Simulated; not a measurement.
## From PBEsol to G0W0: Te2Mo (layers cut from the bulk crystal)

How far does one-shot GW move the PBEsol gap of Te2Mo (layers cut from the bulk crystal)?

Main program and level: unnamed code; PBEsol, then G0W0 on it, plane waves, PAW.

## Step 1: Set-up

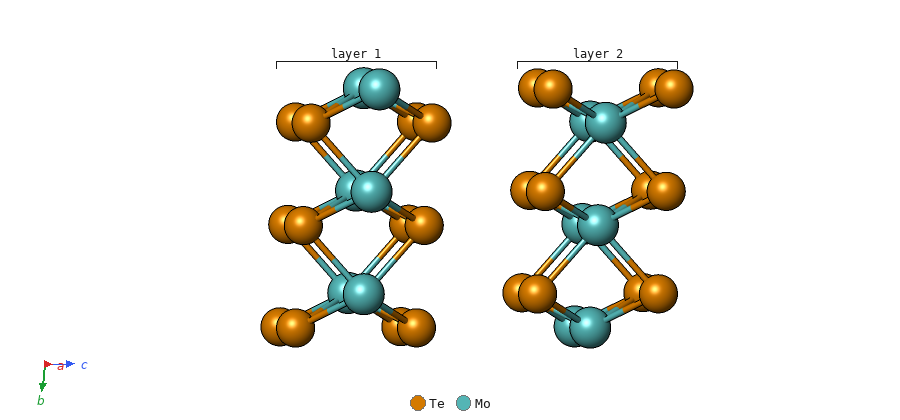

Start, viewed from the side, with the c axis across the page; tellurium orange, molybdenum teal. 2×3×1 cells are drawn.

The cell holds 6 atoms: 4 Te and 2 Mo. Its edges and angles: a = 3.518 Å, b = 3.518 Å, c = 48.400 Å, α = 90.0°, β = 90.0°, γ = 120.0°. It derives from Te2Mo. Regions: layer 1, 3 atoms (2 Te and 1 Mo); layer 2, 3 atoms (2 Te and 1 Mo). Vacuum lies along c.

The start is a generated structure, not a measured one. At the settings of the band run the largest force is still 0.12 eV/Å. Spin-orbit coupling is left out unless a step names it. The default PAW set here is soft_2. Its files were made with PBE. The Coulomb interaction is cut off across the vacuum.

## Step 2: Relaxing the structure

The structure is relaxed first.

This step: DFT, PBEsol-D3(BJ), plane waves, PAW.

Contents of input.yaml:

```yaml
crystal:
  lattice:
    - [3.5182, 0.0, 0.0]
    - [-1.7591, 3.0468505756, 0.0]
    - [0.0, 0.0, 48.4]
  atoms:
    - { symbol: Te, position: [0.33333333, 0.66666667, 0.3905786247] }
    - { symbol: Mo, position: [0.66666667, 0.33333333, 0.4278223112] }
    - { symbol: Te, position: [0.33333333, 0.66666667, 0.4650659977] }
    - { symbol: Te, position: [0.66666667, 0.33333333, 0.5349340023] }
    - { symbol: Mo, position: [0.33333333, 0.66666667, 0.5721776888] }
    - { symbol: Te, position: [0.66666667, 0.33333333, 0.6094213753] }
  periodic: [true, true, false]
kpoints:
  mp_grid: { grid: [9, 9, 1] }
hamiltonian:
  xc: pbesol
  dispersion: d3bj
scf:
  occupations: { method: fermi_dirac, width: 0.02 }
relax:
  f_tol: 0.01
  max_steps: 100
  cell: {}
```

On the command line:

```bash
$ dft run input.yaml --threads 32 --pin off --max-ram 129024MiB --backend cuda --events-out ev --progress --plain --runs-dir out --devices 1 --max-vram 157GiB  # rebuilt from the run's record
```

Numbers of over 12 decimals in the logs are rounded to 6 here.

Output:

```text
The last accepted step is kept in <dir> (removed where the run ends without a failure and the disk answers)
GPUs: using 1 of 1 available (devices: 1).
Engine: dft, aarch64-unknown-linux-gnu
Pseudopotentials: kind: paw
Pseudopotential: Te, paw, valence charge 16, recommended cutoff 420 eV (normal), Te.paw
Pseudopotential: Mo, paw, valence charge 14, recommended cutoff 420 eV (normal), Mo.paw
Functional definition: PBEsol
  exchange = pbesol_x
  correlation = pbesol_c
[...]
Crystal: 6 atoms, lattice volume = 518.820 Å³
Basis set: ecut = 420 eV, 10115 PW (Γ), exchange–correlation on 48×48×648 points (8 copies of the dense FFT grid, shifted against one another)
Bands: 56, of which v1, the nominal top of the filled ones, is band 46 counted from 1 (45 counted from 0)
Symmetry: 12 space group operations
Space group: P-3m1 (ITA 164), of the structure as read, at distance tolerance 8.0e-5 Å
k-points: 12 of 81
Non-local potential: Te, projectors of the file, l = 0: 2, l = 1: 2, l = 2: 2, l = 3: 2
Non-local potential: Mo, projectors of the file, l = 0: 3, l = 1: 2, l = 2: 2, l = 3: 1
PAW form: soft (Blöchl's): semilocal exchange-correlation on the pseudo side does not see the compensation charge
PAW frozen core: Te, regenerated for the run's functional, and the local potential with it (the file was generated under x = pbe(κ = 0.804, μ = 0.219515), c = pbe(β = 0.066725))
PAW frozen core: Mo, regenerated for the run's functional, and the local potential with it (the file was generated under x = pbe(κ = 0.804, μ = 0.219515), c = pbe(β = 0.066725))
PAW one-centre angular grid: Te, 590 points (default); XC on 64 Gauss nodes
PAW one-centre angular grid: Mo, 590 points (default); XC on 64 Gauss nodes
Initial density: superposition of atomic densities (neutral atoms: chi_scale 0, normalization atom), corrected by the library's trained network
Initial wavefunctions: pseudopotential atomic-orbital guess
[...]
Functional: x = pbesol(κ = 0.804, μ = 0.123457), c = pbesol(β = 0.046)
SCF iter   1: F=—  HF=-37405.185160 eV  |F-HF|=—  |Δ(HF+E_count)|=         —  Δρ=3.04e-3  dr2=1.01e-1  ethr=1.77e-3  ⟨swp⟩=17.2  Hψ=4399  notcnv=0  defer=1
preconditioner: auto → Resta (q_TF=auto, 2.045 Å⁻¹)  ε∞=2.8  [insulator: Δε(μ)=0.995 eV  Ē_g=7.346 eV  σ=0.020 eV  W_gap=1.00  n_scr=30 (ndim 8)  ℏωp=9.8 eV  f_vac=0.700  D(μ)=0.00/eV (n_scr^D=0)  ε∞_Penn≈2.8  vacuum switching on, ρ_ref=3.9e-3 e/Å³]
SCF iter   2: F=—  HF=-37405.196327 eV  |F-HF|=—  |Δ(HF+E_count)|=   1.12e-2  Δρ=2.21e-3  dr2=2.06e-1  ethr=1.10e-4  ⟨swp⟩=4.4  Hψ=1562  notcnv=0  defer=36
[...]
SCF iter   9: F=-37405.184194 eV  HF=-37405.184194 eV  |F-HF|=5.32e-9  |Δ(HF+E_count)|=   2.20e-7  Δρ=1.72e-6  dr2=3.16e-8  ethr=1.09e-10  ⟨swp⟩=7.0  Hψ=2817  notcnv=0
SCF 1 converged in 9 iterations: F = -37405.184194 eV  dr2 = 3.16e-8
  greatest PAW one-centre occupation: 0.999 electrons in one spin orbital (limit 2), on the Mo atom at site 4 (counted from 0), in its partial waves of l = 0
relax step   1: F+E_penalty+E_count = -37405.18419369 eV  Δ(F+E_penalty+E_count) = +0.000e0 eV  max|allowed force component| = 2.492e-1 eV/Å  Δτ_max = 0.0000 Å  P = -5.988 N/m  Ω = 518.820 Å³  fix = [c, alpha, beta]  reactions: c +0.000 N/m  (9 SCF iters, dr2 threshold 1.00e-7 eV, accepted)
[...]
Crystal: 6 atoms, lattice volume = 483.250 Å³
Basis set: ecut = 420 eV, 9485 PW (Γ), exchange–correlation on 48×48×648 points (8 copies of the dense FFT grid, shifted against one another)
[...]
iter 1 solved again at ethr=4.45e-4 eV; its pass at ethr=3.10e-3 eV (dr2=4.10e-1 eV) is discarded
SCF iter   1: F=—  HF=-37405.383099 eV  |F-HF|=—  |Δ(HF+E_count)|=         —  Δρ=8.76e-3  dr2=4.12e-1  ethr=4.45e-4  ⟨swp⟩=3.2  Hψ=4573  notcnv=0  defer=1
preconditioner: auto → Resta (q_TF=auto, 2.069 Å⁻¹)  ε∞=2.7  [insulator: Δε(μ)=0.758 eV  Ē_g=7.711 eV  σ=0.020 eV  W_gap=1.00  n_scr=30 (ndim 8)  ℏωp=10.1 eV  f_vac=0.705  D(μ)=0.00/eV (n_scr^D=0)  ε∞_Penn≈2.7  vacuum switching on, ρ_ref=4.3e-3 e/Å³]
SCF iter   2: F=—  HF=-37405.325049 eV  |F-HF|=—  |Δ(HF+E_count)|=   5.80e-2  Δρ=4.75e-3  dr2=3.24e-1  ethr=4.45e-4  ⟨swp⟩=4.5  Hψ=1279  notcnv=0  defer=2
[...]
SCF 2 converged in 10 iterations: F = -37405.289493 eV  dr2 = 2.06e-7
[...]
SCF 3 converged in 8 iterations: F = -37405.302887 eV  dr2 = 1.64e-7
[...]
SCF 4 converged in 9 iterations: F = -37405.318338 eV  dr2 = 7.05e-8
[...]
SCF 5 converged in 8 iterations: F = -37405.318608 eV  dr2 = 7.83e-8
[...]
SCF 6 converged in 7 iterations: F = -37405.319079 eV  dr2 = 2.17e-8
[...]
iter 1 solved again at ethr=7.98e-8 eV; its pass at ethr=3.10e-3 eV (dr2=7.34e-5 eV) is discarded
SCF iter   1: F=—  HF=-37405.317148 eV  |F-HF|=—  |Δ(HF+E_count)|=         —  Δρ=2.99e-5  dr2=6.42e-7  ethr=7.98e-8  ⟨swp⟩=7.4  Hψ=7709  notcnv=0
[...]
SCF iter   2: F=—  HF=-37405.317761 eV  |F-HF|=—  |Δ(HF+E_count)|=   6.13e-4  Δρ=1.49e-5  dr2=2.27e-7  ethr=6.98e-10  ⟨swp⟩=4.8  Hψ=1919  notcnv=0
SCF iter   3: F=—  HF=-37405.317761 eV  |F-HF|=—  |Δ(HF+E_count)|=   2.25e-7  Δρ=7.16e-6  dr2=9.39e-7  ethr=2.47e-10  ⟨swp⟩=2.8  Hψ=1333  notcnv=0  recentre
SCF iter   4: F=—  HF=-37405.317761 eV  |F-HF|=—  |Δ(HF+E_count)|=   8.69e-8  Δρ=2.63e-6  dr2=1.67e-8  ethr=2.47e-10  ⟨swp⟩=3.1  Hψ=1117  notcnv=0
[...]
SCF iter   6: F=—  HF=-37405.317761 eV  |F-HF|=—  |Δ(HF+E_count)|=  8.44e-10  Δρ=2.66e-7  dr2=2.90e-10  ethr=1.81e-11  ⟨swp⟩=2.9  Hψ=972  notcnv=0
SCF iter   7: F=—  HF=-37405.317761 eV  |F-HF|=—  |Δ(HF+E_count)|=   1.03e-9  Δρ=6.17e-8  dr2=3.41e-11  ethr=1.00e-12  ⟨swp⟩=3.9  Hψ=1415  notcnv=0
SCF iter   8: F=-37405.317761 eV  HF=-37405.317761 eV  |F-HF|=1.60e-10  |Δ(HF+E_count)|=  1.02e-10  Δρ=2.63e-8  dr2=3.97e-12  ethr=1.00e-12  ⟨swp⟩=13.0  Hψ=4343  notcnv=0
SCF 7 converged in 8 iterations: F = -37405.317761 eV  dr2 = 3.97e-12
relax step   7: F+E_penalty+E_count = -37405.31776085 eV  Δ(F+E_penalty+E_count) = +1.318e-3 eV  max|allowed force component| = 1.203e-3 eV/Å  Δτ_max = 0.0000 Å  P = +0.010 N/m  Ω = 495.698 Å³  fix = [c, alpha, beta]  reactions: c +0.000 N/m  stress off target by 9.54e-3 N/m on what of the cell is left free  SCF on the basis re-selected at this cell (its energy is not comparable with the rows above)  (8 SCF iters)
basis re-selected at this cell: Δ(F+E_penalty+E_count) = +1.318e-3 eV, ΔP = +0.001 N/m vs the last step (what re-selecting the basis moved, of the pressure what is left beyond the Pulay correction that the steps carried, after the strain that the cell walked since its last selection, with what the two solves' SCF thresholds leave and, on support functions, any second-order correction that the steps lacked; it is no m [...]
SCF converged after 8 iterations
Free energy (F): -37405.317761 eV
Harris-Foulkes:  -37405.317761 eV  (|F-HF|=1.60e-10)
Internal energy: -37405.317761 eV  (E = F + TS)
E sigma→0 (E₀):  -37405.317761 eV
Fermi energy:    -4.234389 eV
--- Per-component energies (eV) ---
  E_band       = -2725.545486
  E_kinetic    = 1616.019528
  E_local      = -592833.863869  (includes V_loc(G=0)·N_el)
  E_nonlocal   = -938.903555
  E_hartree    = 296062.575882
  E_xc         = -862.736423
  E_vxc        = -879.530818  (∫ρ·V_xc dr)
  E_paw        = -24628.897306  (= ΣΔE_a)
  E_vpaw       = -1814.418652  (= ΣTr[D̂ρ^β])
  E_aug_tail   = -0.000629  (compensation charges beyond the density's cutoff)
  E_ewald      = 284181.326363
  E_disp       = -2.755610  (pairwise vdW)
  E_core_change = 1.917859  (= ΣΔE_core)
  E_smearing   = -0.000000  (= −TS)
  E_closure    = 0.000000  (closes the sum)
  Σ components = -37405.317761   (vs F -37405.317761, Δ=0.00e0)
--- Forces (eV/Å), atoms counted from 1 ---
  atom   1  Te     0.00000000    -0.00000000     0.00114675
  atom   2  Mo     0.00000000     0.00000000    -0.00078897
  atom   3  Te     0.00000000    -0.00000000     0.00120346
  atom   4  Te    -0.00000000     0.00000000    -0.00120346
  atom   5  Mo     0.00000000    -0.00000000     0.00078897
  atom   6  Te    -0.00000000     0.00000000    -0.00114675
  max |Σ_I F_I| component: 9.25e-18 eV/Å
--- 2D stress c σ (N/m, compression-positive) ---
        0.009539       0.000000      -0.000000
        0.000000       0.009539       0.000000
       -0.000000       0.000000       0.000000
  P = ½ c Tr σ = 0.0095 N/m
--- Band table (eV; the first three rows and the last of 12) ---
[... rows of the band table ...]
  ° read free of the cell's end (the report's vacuum.weakly_bound_levels)
--- Relaxed structure (6 steps of the walk, 6 accepted, 1 SCFs on fresh bases) ---
  F+E_penalty+E_count = -37405.31776085 eV   max|allowed force component| = 1.203e-3 eV/Å   (the final SCF, on the basis selected at the relaxed cell)
  cell:  # Å, volume = 495.6979 Å³
    - [3.438908, 0.0, 0]
    - [-1.719454, 2.978181, 0]
    - [0, 0, 48.4]
  atoms:
    - { symbol: Te, position: [0.333333, 0.666667, 0.393593] }
    - { symbol: Mo, position: [0.666667, 0.333333, 0.431080] }
    - { symbol: Te, position: [0.333333, 0.666667, 0.468642] }
    - { symbol: Te, position: [0.666667, 0.333333, 0.531358] }
    - { symbol: Mo, position: [0.333333, 0.666667, 0.568920] }
    - { symbol: Te, position: [0.666667, 0.333333, 0.606407] }
```

Wall time 3.5 s (1 × NVIDIA GB200 with 32 threads of Arm Neoverse V2, shared host); peak memory 1.3 GiB.

Relaxation path:

```csv
step,energy less that of the first step (eV),largest force component (eV/Å),volume (Å³)
1,0.0000,0.2492,518.82
2,-0.1053,0.2175,483.25
3,-0.1187,0.2007,500.67
4,-0.1341,0.0390,495.91
5,-0.1344,0.0568,495.32
6,-0.1349,0.0013,495.70
7*,-0.1336,0.0012,495.70
```

Relaxation steps marked * repeat the geometry before them on a plane-wave basis chosen anew for their cell, so energy and pressure can jump there.

Forces are held to the 12 operations that the run works with; a distortion that breaks them can't arise in this run.

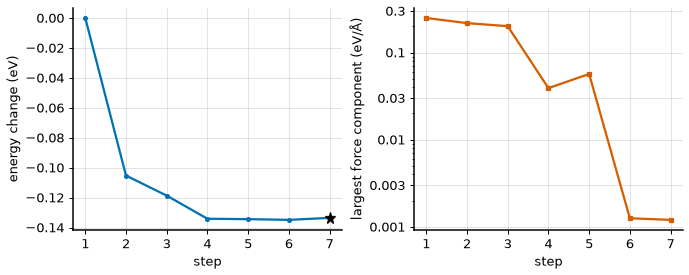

Energy and largest force along the relaxation. Stars mark steps on a basis chosen anew.

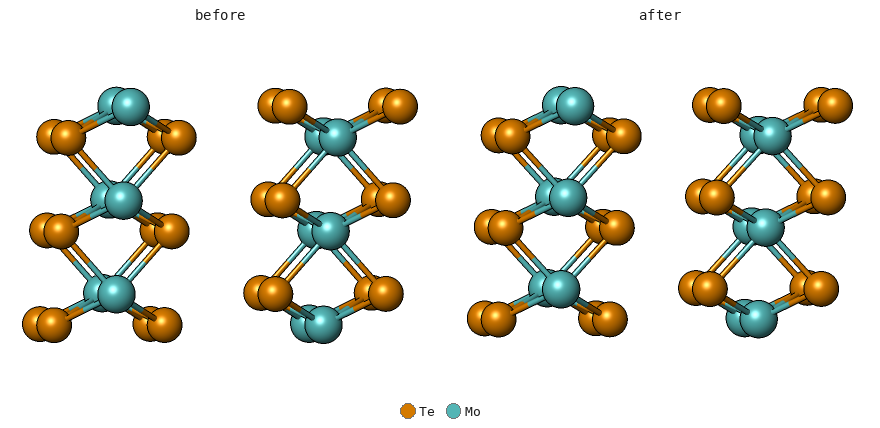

Before and after, at one scale.

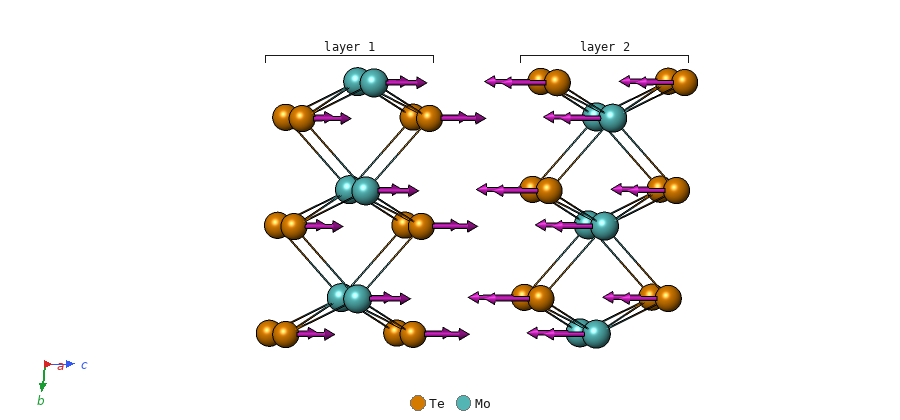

Displacements in the relaxation, exaggerated, measured against the changing cell; the longest in the cell stands for 0.17 Å. 2×3×1 cells are drawn.

```csv
cell as run,before,after,change
a (Å),3.518,3.439,-2.3 %
b (Å),3.518,3.439,-2.3 %
```

The atoms that moved most (Å, along periodic axes as changes of fractional coordinates times the final cell, across vacuum about the mean position):

```csv
atom,dx,dy,dz,length
Te3,0.000,0.000,0.173,0.173
Te4,0.000,0.000,-0.173,0.173
Mo2,0.000,0.000,0.158,0.158
Mo5,0.000,0.000,-0.158,0.158
Te6,0.000,0.000,-0.146,0.146
Te1,0.000,0.000,0.146,0.146
```

Final coordinates:

```xyz
6
Lattice="3.4389 0.0000 0.0000 -1.7195 2.9782 0.0000 0.0000 0.0000 48.4000" Properties=species:S:1:pos:R:3
Te    0.0000    1.9855   19.0499
Mo    1.7195    0.9927   20.8643
Te    0.0000    1.9855   22.6823
Te    1.7195    0.9927   25.7177
Mo    0.0000    1.9855   27.5357
Te    1.7195    0.9927   29.3501
```

The program's warnings for this run: band table not solved further.

## Step 3: Bands along the symmetry lines

Levels along a band path and on the mesh show where this functional puts the band edges.

This step: DFT, PBEsol, plane waves, PAW.

The cell differs from the one that the last finished run ended in (c 48.400 → 43.800 Å).

Contents of input.yaml:

```yaml
crystal:
  lattice:
    - [3.4389077306, 0.0, 0.0]
    - [-1.7194538653, 2.978181456, 0.0]
    - [0.0, 0.0, 43.8]
  atoms:
    - { symbol: Te, position: [0.3333333333, 0.6666666667, 0.3824180727] }
    - { symbol: Mo, position: [0.6666666667, 0.3333333333, 0.4238418147] }
    - { symbol: Te, position: [0.3333333333, 0.6666666667, 0.4653490213] }
    - { symbol: Te, position: [0.6666666667, 0.3333333333, 0.5346509787] }
    - { symbol: Mo, position: [0.3333333333, 0.6666666667, 0.5761581853] }
    - { symbol: Te, position: [0.6666666667, 0.3333333333, 0.6175819273] }
  periodic: [true, true, false]
kpoints:
  mp_grid: { grid: [6, 6, 1] }
  band_path:
    path:
      - [0, 0, 0]
      - [0.5, 0, 0]
      - [0.3333333333333, 0.3333333333333, 0]
      - [0, 0, 0]
    npoints: 6
hamiltonian:
  xc: pbesol
scf:
  occupations: { method: fermi_dirac, width: 0.02 }
  n_extra_bands: 6
output:
  eigenvalues: true
  forces: true
  stress: true
```

Output:

```text
[...]
GPUs: using 1 of 1 available (devices: 1).
[...]
device memory: the entry about to start is reckoned to put 12.7 GiB on a device that reports 182.5 GiB free (of which the cap on the GPU budget leaves the run 157.0 GiB)
GPU FFT provider: cuFFT
GPU libraries: cuBLAS 13.8.1, cuFFT 12.4.0, cuSOLVER 12.3.2
GPU matrix products: emulated (plane waves: as basis.precision tells), large ones in fixed point in workspaces of 1.00 GiB
Crystal: 6 atoms, lattice volume = 448.586 Å³
Basis set: ecut = 420 eV, 8715 PW (Γ), exchange–correlation on 48×48×600 points (8 copies of the dense FFT grid, shifted against one another)
Bands: 52, of which v1, the nominal top of the filled ones, is band 46 counted from 1 (45 counted from 0)
Symmetry: 12 space group operations
[...]
k-points: 7 of 36
[...]
GPU buffer pool allocated for 172800 grid points (all kernels)
GPU transforms: local potential and band sums: pruned to the plane-wave sphere, on 24×24×300
[...]
SCF iter   1: F=—  HF=-37402.568544 eV  |F-HF|=—  |Δ(HF+E_count)|=         —  Δρ=3.48e-3  dr2=1.16e-1  ethr=1.77e-3  ⟨swp⟩=15.6  Hψ=2245  notcnv=0
[...]
SCF iter  10: F=-37402.561593 eV  HF=-37402.561593 eV  |F-HF|=9.90e-9  |Δ(HF+E_count)|=   3.84e-8  Δρ=6.25e-7  dr2=5.26e-9  ethr=1.09e-10  ⟨swp⟩=14.7  Hψ=1989  notcnv=0
SCF 1 converged in 10 iterations: F = -37402.561593 eV  dr2 = 5.26e-9
[...]
NSCF: frozen V_eff on 19 k-points, pencils in batches of 32, up to order 232
SCF converged after 10 iterations
Free energy (F): -37402.561593 eV
[...]
Internal energy: -37402.561593 eV  (E = F + TS)
E sigma→0 (E₀):  -37402.561593 eV
Fermi energy:    -4.225872 eV
[...]
--- Forces (eV/Å), atoms counted from 1 ---
  atom   1  Te     0.00000000    -0.00000000    -0.11754624
  atom   2  Mo     0.00000000     0.00000000    -0.08534683
  atom   3  Te     0.00000000    -0.00000000    -0.03940940
  atom   4  Te     0.00000000     0.00000000     0.03940940
  atom   5  Mo     0.00000000    -0.00000000     0.08534683
  atom   6  Te    -0.00000000     0.00000000     0.11754624
  max |Σ_I F_I| component: 2.78e-17 eV/Å
--- 2D stress c σ (N/m, compression-positive) ---
        4.502576       0.000000       0.000000
       -0.000000       4.502576       0.000000
        0.000000       0.000000       0.000000
  P = ½ c Tr σ = 4.5026 N/m
--- Band table (eV; the first three rows and the last of 7) ---
[... rows of the band table ...]
  ° read free of the cell's end (the report's vacuum.weakly_bound_levels)
```

Elapsed: 1.7 s, on 1 × NVIDIA GB200 with 32 threads; peak memory 1.2 GiB.

This step gave:

| Quantity | Value |
| --- | --- |
| filled bands | 46 |
| gap | 0.7385 eV |
| valence top at | Γ |
| conduction bottom at | k = (0.222, 0.222, 0.000) |
| least direct gap | 1.260 eV |
| cell height | 43.8 Å |
| thickness between outer atoms | 10.30 Å |
| ionisation potential (top face) | 4.585 eV |
| electron affinity (top face) | 3.846 eV |

Over mesh and path the gap is 0.738 eV, from k = Γ to k = (0.222, 0.222, 0.000). The least direct gap found is 1.260 eV, at k = (0.333, 0.333, 0.000). On the 6×6×1 mesh alone the same run gives 0.754 eV, so that mesh misses an edge of PBEsol: 0.754 − 0.738 = +0.016 eV.

The electronic bands at the labelled points (eV, zero at the top of the highest nominally filled band):

```csv
point,band 43,band 44,band 45,band 46,band 47,band 48,band 49,band 50
Γ,-1.08,-1.05,-1.05,0.00,2.98,2.98,3.16,3.16
M,-1.18,-1.16,-0.56,-0.27,1.33,1.38,1.48,1.76
K,-2.12,-2.12,-0.46,-0.23,1.03,1.03,1.06,1.79
Γ,-1.08,-1.05,-1.05,0.00,2.98,2.98,3.16,3.16
```

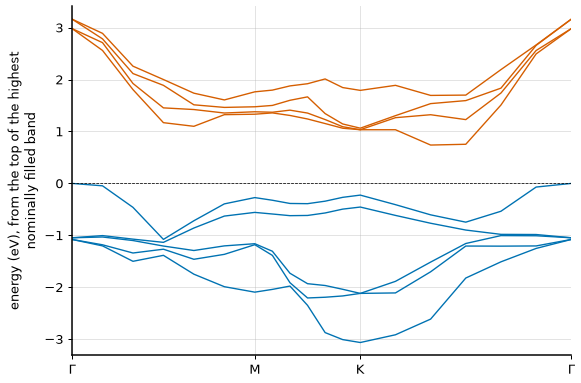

Electronic bands along the path; lines of filled and empty bands in two colours.

(Continued in part 2 of 2.)

[Paths, hosts, dates, memory and timing lines, banners, echoed tables and standing remarks are left out of the program output.]

[Logs are printed without paths, hosts, clocks, repeated set-up lines and the standing remarks that a program may print on its own settings, such as how far it seeks lower states.]

[Runs of the session that timed out or met a known fault of the program may be left out.]

[Cells called generated may have been cut or substituted from an entry of the Crystallography Open Database or the Materials Project.]

[Hosts, paths, dates, database ids (printed as entryN), source tags and the programs' standing remarks are cut or masked in the printed files.]
